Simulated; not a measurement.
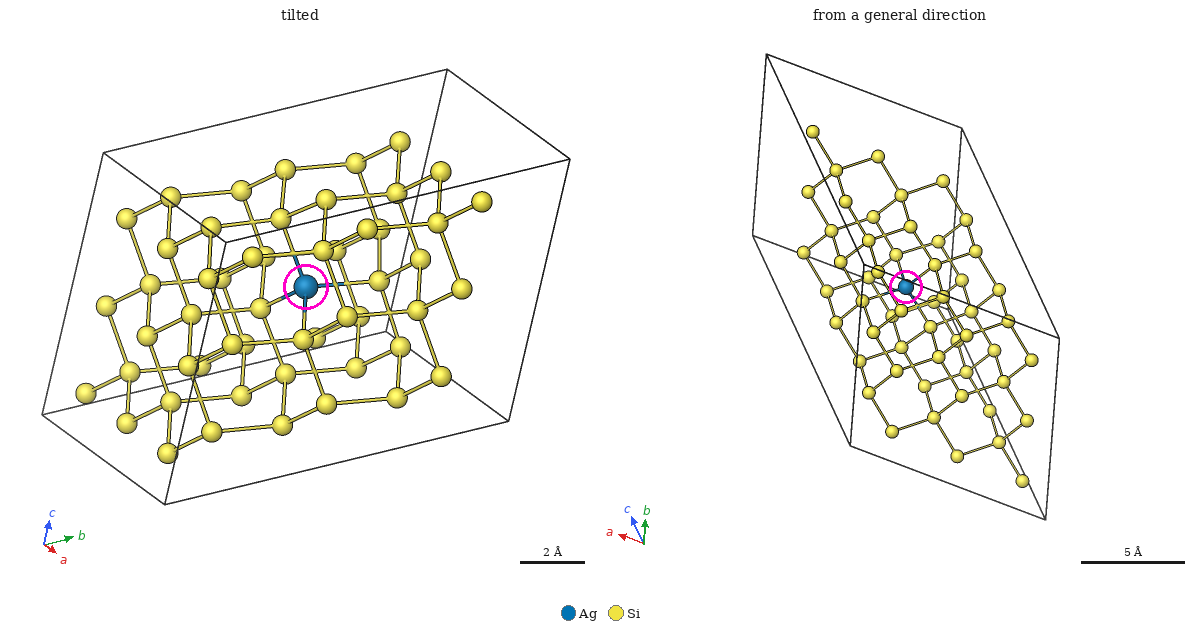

A ball-and-stick rendering, viewed slightly off an axis and from a general direction. The frame is the supercell; atoms at its boundary are shown with their periodic copies. The host is Si, in a cell of 54 sites, and the cell is neutral. A ring marks the defect's site.

### Where does the cell differ from the host, and how?

Silver on a silicon site (a substitutional impurity). It is bonded to four Si in a tetrahedral arrangement at about 2.5 Å.

The calculation: unnamed code, DFT PBE, scalar-relativistic, plane waves, PAW, with plane-wave cutoff 420 eV, k-point mesh 2×2×2, Gaussian smearing of 0.01 eV, collinear spins.

### Does the defect leave unpaired spin?

Yes, a net moment of 0.2 μB per cell in this solution, though bands are partly filled on the k-mesh, so it needn't be a moment of the defect.

The atoms were relaxed in the host's cell with the program, DFT PBE, scalar-relativistic, plane waves, PAW.

The PBE relaxation behind this (54 atoms in its input) took 6.7 min (wall time) on 8 threads of AMD EPYC (Zen 3), with a peak memory of 8.4 GiB. The machine was shared, so the time is rough. The program was a development build.
